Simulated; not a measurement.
# BH5OSi: a spread of methods and bases

Aim: run BH5OSi under a spread of inputs, and see what each costs and gives.

Method: the settings change from run to run; program: unnamed code, Gaussian basis.

**1. The geometry**

The structure was relaxed beforehand with PBE0-D4 in a triple-zeta def2 set.

8 atoms, charge 0, spin multiplicity 1.

Atoms are counted from 1 here; the program's logs count them from 0.

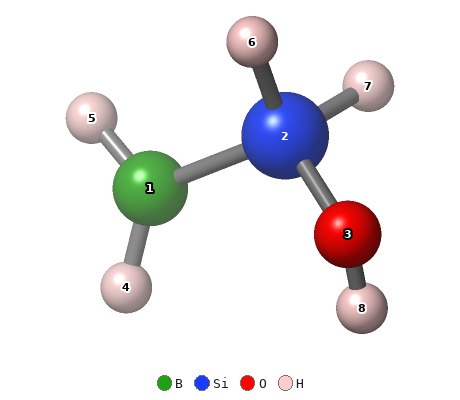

The geometry (boron green, silicon blue, oxygen red, hydrogen pink); atoms are numbered from 1 in the order of the file.

As a file:

```xyz
8
charge 0, multiplicity 1
B    -0.93193    0.60717   -0.80509
Si    0.61973    0.06643    0.34360
O     0.41982   -1.30665    1.24513
H    -1.86319   -0.10435   -1.05052
H    -0.92274    1.68623   -1.32420
H     0.96522    1.12650    1.32643
H     1.77671   -0.06796   -0.60086
H     0.02848   -2.06447    0.80972
```

**2. wB97M-V/aug-pcseg-2**

Options: multiplicity 3, restricted open-shell orbitals, a grid of angular degree 23, relativity set to none.

The input, in.yaml:

```yaml
crystal:
  periodic: [false, false, false]
  atoms:
    - {symbol: B, position_ang: [-0.931926, 0.607171, -0.805092]}
    - {symbol: Si, position_ang: [0.619727, 0.066430, 0.343604]}
    - {symbol: O, position_ang: [0.419822, -1.306655, 1.245127]}
    - {symbol: H, position_ang: [-1.863189, -0.104347, -1.050525]}
    - {symbol: H, position_ang: [-0.922741, 1.686233, -1.324195]}
    - {symbol: H, position_ang: [0.965216, 1.126496, 1.326429]}
    - {symbol: H, position_ang: [1.776714, -0.067963, -0.600864]}
    - {symbol: H, position_ang: [0.028478, -2.064466, 0.809717]}
basis:
  gaussian: {orbitals: aug-pcseg-2, final_grid: {core_spheres: 8, valence_spheres: 7, degree: 23}}
magnetization: {spin_polarized: false, initial_magnetization: 2}
hamiltonian: {xc: {name: wB97M-V}, pseudopotentials: {relativity: none}}
output: {forces: true}
```

Launch:

```
$ dft run in.yaml --threads 2 --pin off --events-out ev --progress --plain --max-ram 4352MiB
```

What it wrote, cut to the lines that bear on the results:

```text
Functional definition: wB97M-V
  name "wB97M-V"
  cite "Mardirossian & Head-Gordon, J. Chem. Phys. 144, 214110 (2016) doi:10.1063/1.4952647"
  cite "Becke, J. Chem. Phys. 107, 8554 (1997) doi:10.1063/1.475007"
  cite "Vydrov & Van Voorhis, J. Chem. Phys. 133, 244103 (2010) doi:10.1063/1.3521275"
  # Of w^i u^j: cxij and so on, Table III.
[...]
  gx(w, u) = 1 - cx + cx01*u + cx10*w
  gss(w, u) = css00 + css04*u^4 + css10*w + css20*w^2 + css43*w^4*u^3
  gos(w, u) = cos00 + cos10*w + (cos20 + cos21*u)*w^2 + (cos60 + cos61*u)*w^6
[...]
      + integral(e_c_pw_mod_opposite_spin*gos(b97_w_opposite, b97_u_opposite)) + vv10(b, c)
1041 factors; their error is unknown
507 factors; integrals over basis functions are off by at most 2.5e-5 eV
[...]
mean field -10678.40531527 eV, -392.4241572532 hartree, gradient 3.8e-5 eV, S^2 2.000000; 0 other end points of the search recorded, 0 dependent functions left out
[...]
reference -10678.40539952 eV, -392.4241603491 hartree; 17, 15 occupied and 240, 242 virtual orbitals, 1041 factors
Total energy: -10678.40539952 eV, -392.4241603491 hartree
Atom 0 at    -0.931926     0.607171    -0.805092 Å, force    -2.097099     0.593599    -1.492487 eV/Å
Atom 1 at     0.619727     0.066430     0.343604 Å, force     1.286322    -0.243481     0.952977 eV/Å
Atom 2 at     0.419822    -1.306655     1.245127 Å, force    -0.304151     0.642678    -0.570457 eV/Å
Atom 3 at    -1.863189    -0.104347    -1.050525 Å, force     0.526032    -0.783959     0.718462 eV/Å
Atom 4 at    -0.922741     1.686233    -1.324195 Å, force     1.058448     0.176655     0.570198 eV/Å
Atom 5 at     0.965216     1.126496     1.326429 Å, force    -0.251465    -0.064685    -0.123128 eV/Å
Atom 6 at     1.776714    -0.067963    -0.600864 Å, force    -0.277340    -0.136759    -0.044772 eV/Å
Atom 7 at     0.028478    -2.064466     0.809717 Å, force     0.059253    -0.184048    -0.010793 eV/Å
Dipole moment:     0.217186    -0.285459     0.035073 e Å
```

Run time: 16 s. Hardware: 2 threads of Arm Neoverse V2, shared host; peak memory 0.87 GiB.

Largest force 2.642 eV/Å, dipole 1.73 D.

**3. B3LYP/def2-mTZVP**

Set apart from the defaults: coordinates scaled by 1.05, a grid of angular degree 47, D4 dispersion, high accuracy, the search for lower states set to off.

The input, in.yaml:

```yaml
crystal:
  periodic: [false, false, false]
  atoms:
    - {symbol: B, position_ang: [-0.978523, 0.637529, -0.845347]}
    - {symbol: Si, position_ang: [0.650713, 0.069752, 0.360784]}
    - {symbol: O, position_ang: [0.440813, -1.371988, 1.307383]}
    - {symbol: H, position_ang: [-1.956349, -0.109564, -1.103051]}
    - {symbol: H, position_ang: [-0.968878, 1.770545, -1.390405]}
    - {symbol: H, position_ang: [1.013477, 1.182821, 1.392750]}
    - {symbol: H, position_ang: [1.865549, -0.071361, -0.630908]}
    - {symbol: H, position_ang: [0.029902, -2.167689, 0.850203]}
basis:
  gaussian: {orbitals: def2-mTZVP, final_grid: {core_spheres: 20, valence_spheres: 16, degree: 47}}
hamiltonian: {xc: {name: B3LYP}, dispersion: d4}
accuracy: high
scf: {lower_state_search: off}
```

The command is unchanged.

What it wrote, cut to the lines that bear on the results:

```text
Functional definition: B3LYP
  name "B3LYP"
  cite "Stephens, Devlin, Chabalowski & Frisch, J. Phys. Chem. 98, 11623 (1994) doi:10.1021/j100096a001"
  cite "Becke, Phys. Rev. A 38, 3098 (1988) doi:10.1103/PhysRevA.38.3098"
  cite "Lee, Yang & Parr, Phys. Rev. B 37, 785 (1988) doi:10.1103/PhysRevB.37.785"
  cite "Vosko, Wilk & Nusair, Can. J. Phys. 58, 1200 (1980) doi:10.1139/p80-159"
[...]
1639 factors; integrals over basis functions are off by at most 3.8e-9 eV
[...]
mean field -10683.70339118 eV, -392.6188579517 hartree, gradient 1.9e-8 eV, S^2 0.000000; 0 other end points of the search recorded, 0 dependent functions left out
reference -10683.70343549 eV, -392.6188595799 hartree; 16, 16 occupied and 64, 64 virtual orbitals, 1639 factors
Total energy: -10683.88578980 eV, -392.6255609774 hartree
Checks for a lower state left out: stability, starts, cluster_reference, orbital_swaps, neighbouring_geometries, increment
```

Run time: 1.6 s. Hardware: 2 threads of Arm Neoverse V2, shared host.

**4. r2SCAN50/6-31++G****

Options: charge +1, multiplicity 2, restricted open-shell orbitals, D3(BJ) with three-body dispersion.

The input, in.yaml:

```yaml
crystal:
  periodic: [false, false, false]
  atoms:
    - {symbol: B, position_ang: [-0.931926, 0.607171, -0.805092]}
    - {symbol: Si, position_ang: [0.619727, 0.066430, 0.343604]}
    - {symbol: O, position_ang: [0.419822, -1.306655, 1.245127]}
    - {symbol: H, position_ang: [-1.863189, -0.104347, -1.050525]}
    - {symbol: H, position_ang: [-0.922741, 1.686233, -1.324195]}
    - {symbol: H, position_ang: [0.965216, 1.126496, 1.326429]}
    - {symbol: H, position_ang: [1.776714, -0.067963, -0.600864]}
    - {symbol: H, position_ang: [0.028478, -2.064466, 0.809717]}
basis:
  gaussian: {orbitals: "6-31++G**"}
total_charge: 1
magnetization: {spin_polarized: false, initial_magnetization: 1}
hamiltonian: {xc: {name: r2SCAN50}, dispersion: d3bjatm}
output: {forces: true}
```

Same command.

What it wrote, cut to the lines that bear on the results:

```text
Functional definition: r2SCAN50
  name "r2SCAN50"
  cite "Bursch, Neugebauer, Ehlert & Grimme, J. Chem. Phys. 156, 134105 (2022) doi:10.1063/5.0086040"
  cite "Furness, Kaplan, Ning, Perdew & Sun, J. Phys. Chem. Lett. 11, 8208 (2020) doi:10.1021/acs.jpclett.0c02405"
  cite "Furness, Kaplan, Ning, Perdew & Sun, J. Phys. Chem. Lett. 11, 9248 (2020) doi:10.1021/acs.jpclett.0c03077"
  parent r2scan
[...]
806 factors; integrals over basis functions are off by at most 8.5e-4 eV
[...]
mean field -10668.22681423 eV, -392.0501042390 hartree, gradient 3.1e-5 eV, S^2 0.750000; 4 other end points of the search recorded, 0 dependent functions left out
[...]
reference -10668.22683036 eV, -392.0501048317 hartree; 16, 15 occupied and 75, 76 virtual orbitals, 806 factors
Total energy: -10668.26944505 eV, -392.0516708930 hartree
Atom 0 at    -0.931926     0.607171    -0.805092 Å, force    -2.889869     0.930781    -2.434630 eV/Å
Atom 1 at     0.619727     0.066430     0.343604 Å, force     3.322953    -1.214583     3.356096 eV/Å
Atom 2 at     0.419822    -1.306655     1.245127 Å, force    -0.897444     1.303281    -1.545357 eV/Å
Atom 3 at    -1.863189    -0.104347    -1.050525 Å, force     0.648841    -0.502636     0.688984 eV/Å
Atom 4 at    -0.922741     1.686233    -1.324195 Å, force     0.931172    -0.046950     0.646608 eV/Å
Atom 5 at     0.965216     1.126496     1.326429 Å, force    -0.651287     0.016469    -0.368015 eV/Å
Atom 6 at     1.776714    -0.067963    -0.600864 Å, force    -0.792528    -0.071483    -0.652259 eV/Å
Atom 7 at     0.028478    -2.064466     0.809717 Å, force     0.328162    -0.414879     0.308574 eV/Å
Dipole moment:    -0.392912     0.237306    -0.717475 e Å
```

Wall time 7 s (2 threads of Arm Neoverse V2, shared host).

Largest force 4.877 eV/Å.

**5. r2SCAN/def2-TZVP**

Options: atoms shaken by 0.15 Å, rVV10 dispersion, high accuracy.

The input, in.yaml:

```yaml
crystal:
  periodic: [false, false, false]
  atoms:
    - {symbol: B, position_ang: [-1.148618, 0.537266, -0.680303]}
    - {symbol: Si, position_ang: [0.723395, 0.253402, 0.182299]}
    - {symbol: O, position_ang: [0.495889, -1.255528, 1.368857]}
    - {symbol: H, position_ang: [-1.884527, -0.153414, -0.871712]}
    - {symbol: H, position_ang: [-0.894516, 1.595754, -1.201175]}
    - {symbol: H, position_ang: [0.999237, 1.170544, 1.365864]}
    - {symbol: H, position_ang: [2.008565, 0.014586, -0.461475]}
    - {symbol: H, position_ang: [0.225134, -2.025817, 0.918909]}
basis:
  gaussian: {orbitals: def2-TZVP}
hamiltonian: {xc: {name: r2SCAN}, dispersion: rvv10}
accuracy: high
output: {forces: true}
```

Launched as before.

What it wrote, cut to the lines that bear on the results:

```text
Functional definition: r2SCAN+rVV10
  name "r2SCAN+rVV10"
  cite "Furness, Kaplan, Ning, Perdew & Sun, J. Phys. Chem. Lett. 11, 8208 (2020) doi:10.1021/acs.jpclett.0c02405"
  cite "Furness, Kaplan, Ning, Perdew & Sun, J. Phys. Chem. Lett. 11, 9248 (2020) doi:10.1021/acs.jpclett.0c03077"
  cite "Vydrov & Van Voorhis, J. Chem. Phys. 133, 244103 (2010) doi:10.1063/1.3521275"
  cite "Sabatini, Gorni & de Gironcoli, Phys. Rev. B 87, 041108(R) (2013) doi:10.1103/PhysRevB.87.041108"
  cite "Ning et al., Phys. Rev. B 106, 075422 (2022) doi:10.1103/PhysRevB.106.075422"
  parent "r2scan"
[...]
2342 factors; integrals over basis functions are off by at most 3.7e-9 eV
[...]
mean field -10678.14043196 eV, -392.4144229710 hartree, gradient 8.6e-9 eV, S^2 0.000000; 0 other end points of the search recorded, 0 dependent functions left out
[...]
reference -10678.14043299 eV, -392.4144230090 hartree; 16, 16 occupied and 113, 113 virtual orbitals, 2342 factors
Total energy: -10678.14043299 eV, -392.4144230090 hartree
Atom 0 at    -1.148618     0.537266    -0.680303 Å, force     7.020221     4.275018     0.244219 eV/Å
Atom 1 at     0.723395     0.253402     0.182299 Å, force    -1.779628    -3.508798     4.284768 eV/Å
Atom 2 at     0.495889    -1.255528     1.368857 Å, force     1.050293     3.845743    -1.069315 eV/Å
Atom 3 at    -1.884527    -0.153414    -0.871712 Å, force    -4.583935    -3.707139    -0.745018 eV/Å
Atom 4 at    -0.894516     1.595754    -1.201175 Å, force    -1.264983     0.143411    -0.056797 eV/Å
Atom 5 at     0.999237     1.170544     1.365864 Å, force    -0.184339     0.157582    -0.815725 eV/Å
Atom 6 at     2.008565     0.014586    -0.461475 Å, force     0.250078     0.168641    -0.838145 eV/Å
Atom 7 at     0.225134    -2.025817     0.918909 Å, force    -0.507707    -1.374458    -1.003986 eV/Å
Dipole moment:    -0.206579     0.151253    -0.545286 e Å
```

Run time: 23 s. Hardware: 2 threads of Arm Neoverse V2, shared host; peak memory 0.42 GiB.

Largest force 8.223 eV/Å, dipole 2.89 D.

**6. PBE/aug-cc-pVTZ**

This run has high accuracy.

The input, in.yaml:

```yaml
crystal:
  periodic: [false, false, false]
  atoms:
    - {symbol: B, position_ang: [-0.931926, 0.607171, -0.805092]}
    - {symbol: Si, position_ang: [0.619727, 0.066430, 0.343604]}
    - {symbol: O, position_ang: [0.419822, -1.306655, 1.245127]}
    - {symbol: H, position_ang: [-1.863189, -0.104347, -1.050525]}
    - {symbol: H, position_ang: [-0.922741, 1.686233, -1.324195]}
    - {symbol: H, position_ang: [0.965216, 1.126496, 1.326429]}
    - {symbol: H, position_ang: [1.776714, -0.067963, -0.600864]}
    - {symbol: H, position_ang: [0.028478, -2.064466, 0.809717]}
basis:
  gaussian: {orbitals: aug-cc-pVTZ}
hamiltonian: {xc: {name: PBE}}
accuracy: high
output: {forces: true}
```

Same command.

What it wrote, cut to the lines that bear on the results:

```text
Functional definition: PBE
  name "PBE"
  cite "Perdew, Burke & Ernzerhof, Phys. Rev. Lett. 77, 3865 (1996) doi:10.1103/PhysRevLett.77.3865"
  parent pbe
[...]
3940 factors; integrals over basis functions are off by at most 3.0e-9 eV
[...]
mean field -10675.83655623 eV, -392.3297570995 hartree, gradient 1.3e-8 eV, S^2 0.000000; 0 other end points of the search recorded, 0 dependent functions left out
[...]
reference -10675.83656364 eV, -392.3297573718 hartree; 16, 16 occupied and 241, 241 virtual orbitals, 3940 factors
Total energy: -10675.83656364 eV, -392.3297573718 hartree
Atom 0 at    -0.931926     0.607171    -0.805092 Å, force     0.061082     0.011562     0.013086 eV/Å
Atom 1 at     0.619727     0.066430     0.343604 Å, force    -0.174949     0.461933    -0.417557 eV/Å
Atom 2 at     0.419822    -1.306655     1.245127 Å, force     0.139461    -0.290055     0.686106 eV/Å
Atom 3 at    -1.863189    -0.104347    -1.050525 Å, force    -0.092944    -0.073016    -0.018522 eV/Å
Atom 4 at    -0.922741     1.686233    -1.324195 Å, force    -0.001802     0.113079    -0.058247 eV/Å
Atom 5 at     0.965216     1.126496     1.326429 Å, force     0.075908     0.148114     0.148444 eV/Å
Atom 6 at     1.776714    -0.067963    -0.600864 Å, force     0.192539     0.009127    -0.143313 eV/Å
Atom 7 at     0.028478    -2.064466     0.809717 Å, force    -0.199296    -0.380743    -0.209996 eV/Å
Dipole moment:    -0.146791    -0.113640    -0.207305 e Å
```

Run time: 28 s. Hardware: 2 threads of Arm Neoverse V2, shared host; peak memory 1.7 GiB.

Largest force 0.758 eV/Å, dipole 1.34 D.

(Part 1 of 2 ends here.)
